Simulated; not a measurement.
# Mode Grüneisen parameters of LiCl

LiCl, cubic, space group Fm3̄m (No. 225); a = 4.964 Å. Phonons computed with LDA in Quantum ESPRESSO and phonopy by finite displacements in a 3 × 3 × 3 supercell (a plane-wave cutoff of 612 eV and 6 × 6 × 6 k-points for the unit cell).

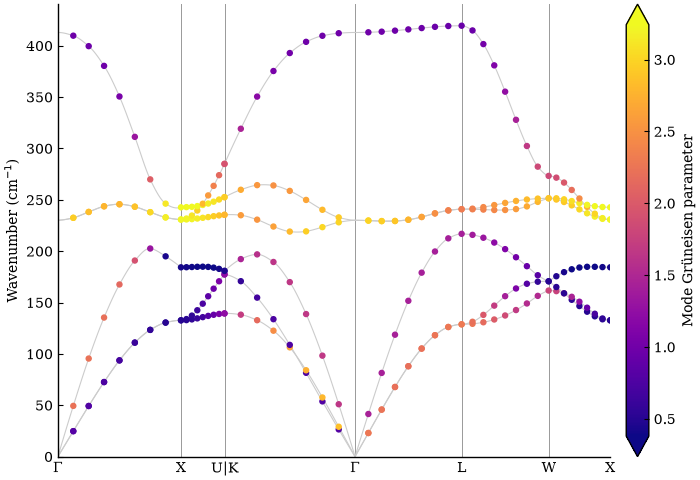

The Grüneisen parameter of a mode, −d ln ω / d ln V, tells how its frequency responds to a change of volume; here it comes from phonons at 98.5 and 101.5 % of the volume. Apart from Γ itself it runs on this path from 0.36 (between U and X, about 38 % of the way from U, 185 cm⁻¹) to 3.26 (at X, 243 cm⁻¹). All the modes shown soften when the crystal expands.

Wall times in the study that this comes from, which may hold more runs than are used here (LDA, LiCl, cutoff 45 Ry), on shared hosts:

| program | run | atoms | k-mesh | supercell | hardware | runs | wall time |
| --- | --- | --- | --- | --- | --- | --- | --- |
| Quantum ESPRESSO's pw.x | SCF | 2 | 6×6×6 | – | 8 MPI ranks of Intel Xeon at 2.70GHz | 1 | 2.7 s |
| Quantum ESPRESSO's pw.x | cell relaxation | 2 | 8×8×8 | – | 8 MPI ranks of Intel Xeon at 2.70GHz | 1 | 8.6 s |
| Quantum ESPRESSO's pw.x | SCF | 2 | 8×8×8 | – | 8 MPI ranks of Intel Xeon at 2.70GHz | 6 | 2.9 to 4.1 s each |
| Quantum ESPRESSO's ph.x | phonons by linear response | 2 | 8×8×8 | – | 8 MPI ranks of Intel Xeon at 2.70GHz | 6 | 23 to 39 s each |
| Quantum ESPRESSO's pw.x | SCF | 54 in the unit cell | 2×2×2 | 3×3×3 | 4 MPI ranks of Intel Xeon at 2.70GHz | 7 | 13 to 15 min each |

Each time is that of one step. Some steps read the files of earlier runs, which need not all be listed here.

[This study's Quantum ESPRESSO runs used version 7.5.]
